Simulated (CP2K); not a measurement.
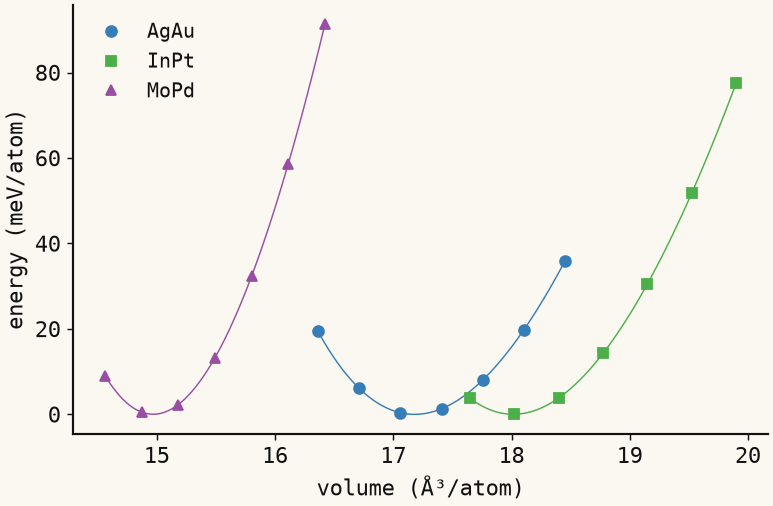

The figure shows the energy against volume, with one curve for each compound, for AgAu, InPt and MoPd (all in space group R-3m (No. 166)).

Calculation (CP2K 2026.2): DFT in Gaussian orbitals with a plane-wave density, no spin polarisation; energies at scaled volumes of the given cell, shape and fractions fixed, counted from the fit's minimum, third-order Birch-Murnaghan fit. Level: PBEsol.

```json
{"setting": "occupations", "value": "Fermi–Dirac"}
{"setting": "smearing width", "value": "0.05 eV"}
{"setting": "potentials", "value": "GTH PBE with UZH TZVP basis"}
```

Settings that differ: AgAu: density cutoff 6800 eV, k mesh 11×11×11; InPt: density cutoff 6120 eV, k mesh 10×10×10; MoPd: density cutoff 6800 eV, k mesh 11×11×11.

Order the curves by fitted equilibrium volume, smallest first.

MoPd 14.969, AgAu 17.180, InPt 18.014 Å³/atom.

Order the curves by fitted bulk modulus, smallest first.

AgAu 143.5, InPt 155.9, MoPd 248.4 GPa.

Limits of the calculation: spin-orbit coupling left out, heavy elements (AgAu, InPt); shape and atomic fractions are frozen while scaling, which makes layered, chain and framework solids too stiff.

The computed values:

AgAu:
```json
{"volume (Å³/atom)": "16.36", "energy (meV/atom)": "19.41"}
{"volume (Å³/atom)": "16.71", "energy (meV/atom)": "6.10"}
{"volume (Å³/atom)": "17.06", "energy (meV/atom)": "0.38"}
{"volume (Å³/atom)": "17.41", "energy (meV/atom)": "1.31"}
{"volume (Å³/atom)": "17.76", "energy (meV/atom)": "8.02"}
{"volume (Å³/atom)": "18.10", "energy (meV/atom)": "19.76"}
{"volume (Å³/atom)": "18.45", "energy (meV/atom)": "35.88"}
```

InPt:
```json
{"volume (Å³/atom)": "17.65", "energy (meV/atom)": "3.77"}
{"volume (Å³/atom)": "18.02", "energy (meV/atom)": "0.01"}
{"volume (Å³/atom)": "18.40", "energy (meV/atom)": "3.83"}
{"volume (Å³/atom)": "18.77", "energy (meV/atom)": "14.29"}
{"volume (Å³/atom)": "19.15", "energy (meV/atom)": "30.57"}
{"volume (Å³/atom)": "19.53", "energy (meV/atom)": "51.88"}
{"volume (Å³/atom)": "19.90", "energy (meV/atom)": "77.60"}
```

MoPd:
```json
{"volume (Å³/atom)": "14.56", "energy (meV/atom)": "9.03"}
{"volume (Å³/atom)": "14.87", "energy (meV/atom)": "0.49"}
{"volume (Å³/atom)": "15.18", "energy (meV/atom)": "2.29"}
{"volume (Å³/atom)": "15.49", "energy (meV/atom)": "13.25"}
{"volume (Å³/atom)": "15.80", "energy (meV/atom)": "32.34"}
{"volume (Å³/atom)": "16.11", "energy (meV/atom)": "58.63"}
{"volume (Å³/atom)": "16.42", "energy (meV/atom)": "91.30"}
```

Timing: 3 timed runs behind this (PBEsol equation of state; inputs of 2 atoms) needed 24 to 37 min of wall time each, on one thread of Arm Neoverse V1 or Arm Neoverse V2. The hosts were shared with other jobs, which can slow a run.
